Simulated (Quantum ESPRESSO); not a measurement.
# Structure of PdGe

PdGe in the orthorhombic space group Pnma, a = 5.709 Å, b = 3.504 Å and c = 6.164 Å. This is the relaxed structure, by LDA in Quantum ESPRESSO.

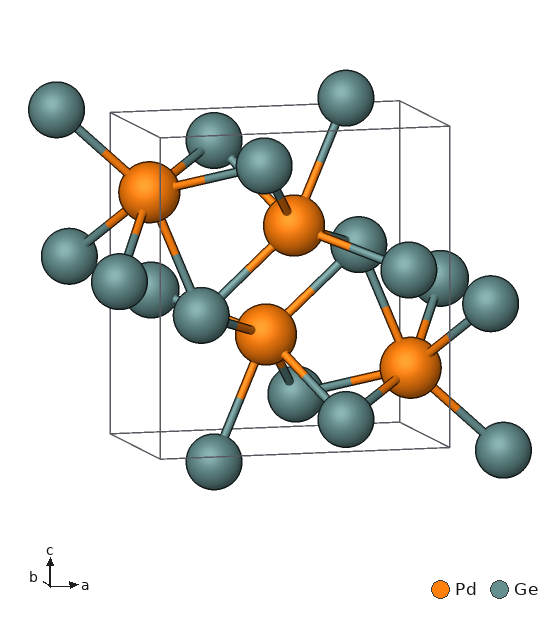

Thin lines mark the conventional cell. Atoms beyond the cell are drawn where they complete the neighbours of those inside.

Around each Pd lie six Ge, three at 2.47–2.51 Å and three at 2.58–2.61 Å. Each Ge is bound to six Pd. The bonds link all atoms into one three-dimensional net.

The conventional cell holds 4 formula units in 123.3 Å³, which makes a density of 9.65 g/cm³.

Cost of the run (Quantum ESPRESSO's pw.x, cell relaxation, LDA, GePd, 8 atoms, k-mesh 4×6×4, cutoff 612.3 eV): 7.6 min of wall time on 8 MPI ranks of Arm Neoverse V1, shared host.

[This study's Quantum ESPRESSO runs used version 7.5.]
